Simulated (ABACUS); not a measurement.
Band-structure run of Pt

System: Pt (1 atom in the cell).
Method: Kohn-Sham DFT of a periodic cell, PBE, SPMS ONCV 1.0 PBE, no spin polarisation (ABACUS 3.10.1).

The structure derives from an entry of the Crystallography Open Database. It belongs to a series of runs on one base structure; here: bands on the converged density.

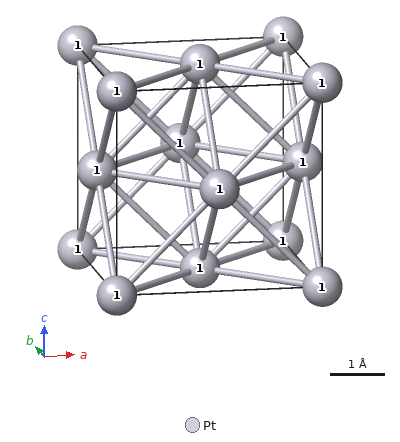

Fig. 1: The structure as given in the input (ball-and-stick view of the cell 4 times as large as that of the calculation, set on its symmetry axes, seen slightly off an axis; atoms are numbered from 1 in the order of the input). Near neighbours in the crystal (not all of them lie inside the picture): Pt has 12 Pt at 2.77 Å.

## Input
```
INPUT_PARAMETERS
suffix              Pt
calculation         nscf
basis_type          lcao
pseudo_dir          ./
orbital_dir         ./
symmetry            -1
dft_functional      pbe
ecutwfc             100.0
pseudo_rcut         10
nspin               1
nbands              19
ks_solver           genelpa
smearing_method     fd
smearing_sigma      0.00367493
scf_thr             1e-07
scf_nmax            100
mixing_type         broyden
mixing_beta         0.7
init_chg            file
out_band            1
```

## File STRU
```
ATOMIC_SPECIES
Pt 195.0840 78_Pt_18_2.2_2.4_pbe_n_v1.0.upf

NUMERICAL_ORBITAL
Pt_confined-atom_7au_4s3p3d1f.orb

LATTICE_CONSTANT
1.8897261246

LATTICE_VECTORS
0.0000000000 1.9609000000 1.9609000000
1.9609000000 0.0000000000 1.9609000000
1.9609000000 1.9609000000 0.0000000000

ATOMIC_POSITIONS
Cartesian

Pt
0.0
1
0.0000000000 0.0000000000 0.0000000000 1 1 1
```

## File KPT
```
K_POINTS
12
Line
0.00000000 0.00000000 0.00000000 10 // G
0.50000000 0.00000000 0.50000000 10 // X
0.50000000 0.25000000 0.75000000 10 // W
0.37500000 0.37500000 0.75000000 10 // K
0.00000000 0.00000000 0.00000000 10 // G
0.50000000 0.50000000 0.50000000 10 // L
0.62500000 0.25000000 0.62500000 10 // U
0.50000000 0.25000000 0.75000000 10 // W
0.50000000 0.50000000 0.50000000 10 // L
0.37500000 0.37500000 0.75000000 1 // K
0.62500000 0.25000000 0.62500000 10 // U
0.50000000 0.00000000 0.50000000 1 // X
```

Command:
```bash
OMP_NUM_THREADS=1 mpirun -np 4 abacus > log
```

## What the program printed
```
ABACUS v3.10.1

               Atomic-orbital Based Ab-initio Computation at UStc

 ------------------------------------------------------------------------------------

 READING GENERAL INFORMATION
                           global_out_dir = OUT.Pt/
                           global_in_card = INPUT
                               pseudo_dir = ./
                              orbital_dir = ./
                                    DSIZE = 4
                                    GSIZE = 1

 READING UNITCELL INFORMATION
                                    ntype = 1
                  lattice constant (Bohr) = 1.88973
              lattice constant (Angstrom) = 1

 READING ATOM TYPE 1
                               atom label = Pt
                      L=0, number of zeta = 4
                      L=1, number of zeta = 3
                      L=2, number of zeta = 3
                      L=3, number of zeta = 1
             number of atom for this type = 1

                        TOTAL ATOM NUMBER = 1
CARTESIAN COORDINATES ( UNIT =       1.889726124600 Bohr ).
    atom                   x                   y                   z     mag                  vx                  vy                  vz
tauc_Pt1            0.0000000000        0.0000000000        0.0000000000  0.0000        0.0000000000        0.0000000000        0.0000000000

                          Volume (Bohr^3) = 101.764
                             Volume (A^3) = 15.0798

 Lattice vectors: (Cartesian coordinate: in unit of a_0)
                   +0             +1.9609             +1.9609
              +1.9609                  +0             +1.9609
              +1.9609             +1.9609                  +0
 Reciprocal vectors: (Cartesian coordinate: in unit of 2 pi/a_0)
            -0.254985           +0.254985           +0.254985
            +0.254985           -0.254985           +0.254985
            +0.254985           +0.254985           -0.254985
 The esolver type has been set to : ksdft_lcao

                PAO radial cut off (Bohr) = 10

 Read in pseudopotential file is 78_Pt_18_2.2_2.4_pbe_n_v1.0.upf
                     pseudopotential type = NC
          exchange-correlation functional = PBE
                 nonlocal core correction = 1
                        valence electrons = 18
                                     lmax = 3
                           number of zeta = 4
                     number of projectors = 8
                           L of projector = 0
                           L of projector = 0
                           L of projector = 1
                           L of projector = 1
                           L of projector = 2
                           L of projector = 2
                           L of projector = 3
                           L of projector = 3
     initial pseudo atomic orbital number = 10

 SETUP THE ELECTRONS NUMBER
            electron number of element Pt = 18
      total electron number of element Pt = 18
            AUTOSET number of electrons:  = 18
                           occupied bands = 9
                                   NLOCAL = 35
                                   NBANDS = 19
                                   NBANDS = 19
                                   NLOCAL = 35

%%%%%%%%%%%%%%%%%%%%%%%%%%%%%%%%%%%%%%%%%%%%%%%%%%%%%%%%%%%%%%%%%%%%%%%%%%%%%%%%%%%%%%%%%%%%%%%%%%%%%%%%%%
 Warning: the number of valence electrons in pseudopotential > 10 for Pt: [Xe] 4f14 5d9 6s1
 Pseudopotentials with additional electrons can yield (more) accurate outcomes, but may be less efficient.
 If you're confident that your chosen pseudopotential is appropriate, you can safely ignore this warning.
%%%%%%%%%%%%%%%%%%%%%%%%%%%%%%%%%%%%%%%%%%%%%%%%%%%%%%%%%%%%%%%%%%%%%%%%%%%%%%%%%%%%%%%%%%%%%%%%%%%%%%%%%%

 SETUP THE PLANE WAVE BASIS
 energy cutoff for charge/potential (unit:Ry) = 400
            fft grid for charge/potential = [ 36, 36, 36 ]
                        fft grid division = [ 3, 3, 3 ]
        big fft grid for charge/potential = [ 12, 12, 12 ]
                                     nbxx = 432
                                     nrxx = 11664

 SETUP PLANE WAVES FOR CHARGE/POTENTIAL
                    number of plane waves = 13803
                         number of sticks = 757

 PARALLEL PW FOR CHARGE/POTENTIAL
     PROC   COLUMNS(POT)             PW
        1            189           3450
        2            189           3452
        3            190           3451
        4            189           3450
 --------------- sum -------------------
        4            757          13803
                            number of |g| = 187
                                  max |g| = 36.1496
                                  min |g| = 0

----------- Double Check Mixing Parameters Begin ------------
mixing_type: broyden
mixing_beta: 0.7
mixing_gg0: 1
mixing_gg0_min: 0.1
mixing_ndim: 8
----------- Double Check Mixing Parameters End ------------

 SETUP K-POINTS
                                    nspin = 1
                                   nkstot = 102
K-POINTS DIRECT COORDINATES
 KPOINTS    DIRECT_X    DIRECT_Y    DIRECT_Z  WEIGHT
       1  0.00000000  0.00000000  0.00000000  1.0000
       2  0.05000000  0.00000000  0.05000000  1.0000
       3  0.10000000  0.00000000  0.10000000  1.0000
       4  0.15000000  0.00000000  0.15000000  1.0000
       5  0.20000000  0.00000000  0.20000000  1.0000
       6  0.25000000  0.00000000  0.25000000  1.0000
       7  0.30000000  0.00000000  0.30000000  1.0000
       8  0.35000000  0.00000000  0.35000000  1.0000
       9  0.40000000  0.00000000  0.40000000  1.0000
      10  0.45000000  0.00000000  0.45000000  1.0000
      11  0.50000000  0.00000000  0.50000000  1.0000
      12  0.50000000  0.02500000  0.52500000  1.0000
      13  0.50000000  0.05000000  0.55000000  1.0000
      14  0.50000000  0.07500000  0.57500000  1.0000
      15  0.50000000  0.10000000  0.60000000  1.0000
      16  0.50000000  0.12500000  0.62500000  1.0000
      17  0.50000000  0.15000000  0.65000000  1.0000
      18  0.50000000  0.17500000  0.67500000  1.0000
      19  0.50000000  0.20000000  0.70000000  1.0000
      20  0.50000000  0.22500000  0.72500000  1.0000
      21  0.50000000  0.25000000  0.75000000  1.0000
      22  0.48750000  0.26250000  0.75000000  1.0000
      23  0.47500000  0.27500000  0.75000000  1.0000
      24  0.46250000  0.28750000  0.75000000  1.0000
      25  0.45000000  0.30000000  0.75000000  1.0000
      26  0.43750000  0.31250000  0.75000000  1.0000
      27  0.42500000  0.32500000  0.75000000  1.0000
      28  0.41250000  0.33750000  0.75000000  1.0000
      29  0.40000000  0.35000000  0.75000000  1.0000
      30  0.38750000  0.36250000  0.75000000  1.0000
[... 72 further k points ...]

           k-point number in this process = 102
       minimum distributed K point number = 102

[... K-POINTS CARTESIAN COORDINATES: 102 rows ...]

[... K-POINTS DIRECT COORDINATES: 102 rows ...]

 SETUP PLANE WAVES FOR WAVE FUNCTIONS
     energy cutoff for wavefunc (unit:Ry) = 100
              fft grid for wave functions = [ 36, 36, 36 ]
                    number of plane waves = 2229
                         number of sticks = 223

 PARALLEL PW FOR WAVE FUNCTIONS
     PROC   COLUMNS(POT)             PW
        1             55            557
        2             56            556
        3             56            558
        4             56            558
 --------------- sum -------------------
        4            223           2229

 SET NONLOCAL PSEUDOPOTENTIAL PROJECTORS
 max number of nonlocal projetors among all species is 8

 -------------------------------------------
 NONSELF-CONSISTENT
 -------------------------------------------

 SETUP SEARCHING RADIUS FOR PROGRAM TO SEARCH ADJACENT ATOMS
                  longest orb rcut (Bohr) = 7
   longest nonlocal projector rcut (Bohr) = 2.38
                     search radius (Bohr) = 18.8
              searching radius is (Bohr)) = 18.8
         searching radius unit is (Bohr)) = 1.89
                         PeriodicBoundary = 1
                        Radius(unit:lat0) = 9.93
                                   glayer = [ 6, 6, 6 ]
                             glayer_minus = [ 5, 5, 5 ]

Find the coordinate range of the input atom(unit:lat0).
                                  min_tau = [ -19.6, -19.6, -19.6 ]
                                  max_tau = [ 19.6, 19.6, 19.6 ]
                                BoxNumber = [ 11, 11, 11 ]

 SETUP EXTENDED REAL SPACE GRID FOR GRID INTEGRATION
                          real space grid = [ 36, 36, 36 ]
                 big cell numbers in grid = [ 12, 12, 12 ]
             meshcell numbers in big cell = [ 3, 3, 3 ]
                        extended fft grid = [ 20, 20, 20 ]
                dimension of extened grid = [ 53, 53, 53 ]
                            UnitCellTotal = 125
              Atom number in sub-FFT-grid = 1
    Local orbitals number in sub-FFT-grid = 35
                                ParaV.nnr = 80676
                                 init_chg = file
 try to read charge from file
 Read in the charge density: OUT.Pt//Pt-CHARGE-DENSITY.restart

 LCAO ALGORITHM --------------- ION=   1  ELEC=   1--------------------------------
[... levels at 102 k points of this process ...]

 Density error is 0.00000000000
----------------------------------------------------------
     Energy           Rydberg                 eV
----------------------------------------------------------
 E_KohnSham     -258.5176749203      -3517.3134126274
 E_KS(sigma->0) -258.5172060461      -3517.3070332676
 E_Harris       -258.5176749203      -3517.3134126274
 E_band         -9.0597244778        -123.2638752084
 E_one_elec     -50.9647779994       -693.4113780973
 E_Hartree      37.9156294656        515.8686039889
 E_xc           -45.0263968306       -612.6155573047
 E_Ewald        -200.4411918076      -2727.1423224947
 E_entropy(-TS) -0.0009377483        -0.0127587196
 E_descf        0.0000000000         0.0000000000
 E_exx          0.0000000000         0.0000000000
 E_Fermi        1.7620367927         23.9737404666
----------------------------------------------------------

 charge density convergence is achieved
 final etot is -3517.3134126 eV
 EFERMI = 23.973740467 eV

 STATE ENERGY(eV) AND OCCUPATIONS    NSPIN == 1
 1/102 kpoint (Cartesian) = 0.0000 0.0000 0.0000 (437 pws)
       1       -74.9449      0.0196078
       2       -28.9192      0.0196078
       3       -28.9192      0.0196078
       4       -28.9192      0.0196078
       5        13.4084      0.0196078
       6        19.8345      0.0196078
       7        19.8345      0.0196078
       8        19.8345      0.0196078
       9        22.0028      0.0196078
      10        22.0028      0.0196078
      11        38.3035        0.00000
      12        43.3521        0.00000
      13        43.3521        0.00000
      14        43.3521        0.00000
      15        49.7421        0.00000
      16        55.6112        0.00000
      17        55.6112        0.00000
      18        55.6112        0.00000
      19        58.3079        0.00000

 2/102 kpoint (Cartesian) = 0.0000 0.025498 0.0000 (434 pws)
       1       -74.9438      0.0196078
       2       -28.9307      0.0196078
       3       -28.9236      0.0196078
       4       -28.9236      0.0196078
       5        13.5435      0.0196078
       6        19.7444      0.0196078
       7        19.9042      0.0196078
       8        19.9042      0.0196078
       9        21.9032      0.0196078
      10        22.0385      0.0196078
      11        38.4986        0.00000
      12        42.9381        0.00000
      13        43.3838        0.00000
      14        43.3838        0.00000
      15        50.6049        0.00000
      16        54.2616        0.00000
      17        54.2616        0.00000
      18        55.6880        0.00000
      19        56.8978        0.00000

 3/102 kpoint (Cartesian) = 0.0000 0.050997 0.0000 (434 pws)
       1       -74.9407      0.0196078
       2       -28.9640      0.0196078
       3       -28.9363      0.0196078
       4       -28.9363      0.0196078
       5        13.9404      0.0196078
       6        19.4912      0.0196078
       7        20.1115      0.0196078
       8        20.1115      0.0196078
       9        21.6229      0.0196078
      10        22.1428      0.0196078
      11        39.0927        0.00000
      12        42.1968        0.00000
      13        43.3982        0.00000
      14        43.3982        0.00000
      15        52.3719        0.00000
      16        52.3719        0.00000
      17        52.6623        0.00000
      18        54.1208        0.00000
      19        55.9074        0.00000

 4/102 kpoint (Cartesian) = 0.0000 0.076495 0.0000 (431 pws)
       1       -74.9358      0.0196078
       2       -29.0153      0.0196078
       3       -28.9562      0.0196078
       4       -28.9562      0.0196078
       5        14.5697      0.0196078
       6        19.1196      0.0196078
       7        20.4520      0.0196078
       8        20.4520      0.0196078
       9        21.2239      0.0196078
      10        22.3083      0.0196078
      11        40.0380        0.00000
      12        41.6157        0.00000
      13        43.1269        0.00000
      14        43.1269        0.00000
      15        50.7784        0.00000
      16        51.0596        0.00000
      17        51.0596        0.00000
      18        55.6572        0.00000
      19        56.2725        0.00000

 5/102 kpoint (Cartesian) = 0.0000 0.10199 0.0000 (431 pws)
       1       -74.9297      0.0196078
       2       -29.0792      0.0196078
       3       -28.9812      0.0196078
       4       -28.9812      0.0196078
       5        15.3633      0.0196078
       6        18.6853      0.0196078
       7        20.8219      0.0196078
       8        20.9165      0.0196078
       9        20.9165      0.0196078
      10        22.5227      0.0196078
      11        41.2396        0.00000
      12        41.3114        0.00000
      13        42.2465        0.00000
      14        42.2465        0.00000
      15        47.5816        0.00000
      16        50.8168        0.00000
      17        50.8168        0.00000
      18        56.8070        0.00000
      19        58.7463        0.00000

 6/102 kpoint (Cartesian) = 0.0000 0.12749 0.0000 (427 pws)
       1       -74.9229      0.0196078
       2       -29.1489      0.0196078
       3       -29.0088      0.0196078
       4       -29.0088      0.0196078
       5        16.1675      0.0196078
       6        18.2404      0.0196078
       7        20.6203      0.0196078
       8        21.4889      0.0196078
       9        21.4889      0.0196078
      10        22.7689      0.0196078
      11        40.8131        0.00000
      12        40.8131        0.00000
      13        41.1783        0.00000
      14        42.5862        0.00000
      15        44.5811        0.00000
      16        51.6650        0.00000
      17        51.6650        0.00000
      18        56.9749        0.00000
      19        57.5462        0.00000

[... levels at 96 further k points ...]

 --------------------------------------------
 !FINAL_ETOT_IS -3517.313412627424 eV
 --------------------------------------------

 Output bands in file: OUT.Pt/BANDS_1.dat
```

## Key numbers

```json
{"quantity": "outcome", "value": "converged"}
{"quantity": "space group (tolerance 0.01 Å)", "value": "Fm-3m (225)"}
{"quantity": "electrons treated", "value": "18"}
{"quantity": "Fermi energy of the self-consistent step", "value": "23.593 eV"}
{"quantity": "hardware", "value": "4 threads of Intel Xeon (Sapphire Rapids), 16 GiB of memory available, shared host"}
{"quantity": "wall time", "value": "0.91 s (CPU time 3.3 s)"}
{"quantity": "peak memory", "value": "0.4 GiB"}
```

## Notes

Points of doubt noted for this run: home made orbitals. Spin–orbit coupling is left out, which matters for Pt.
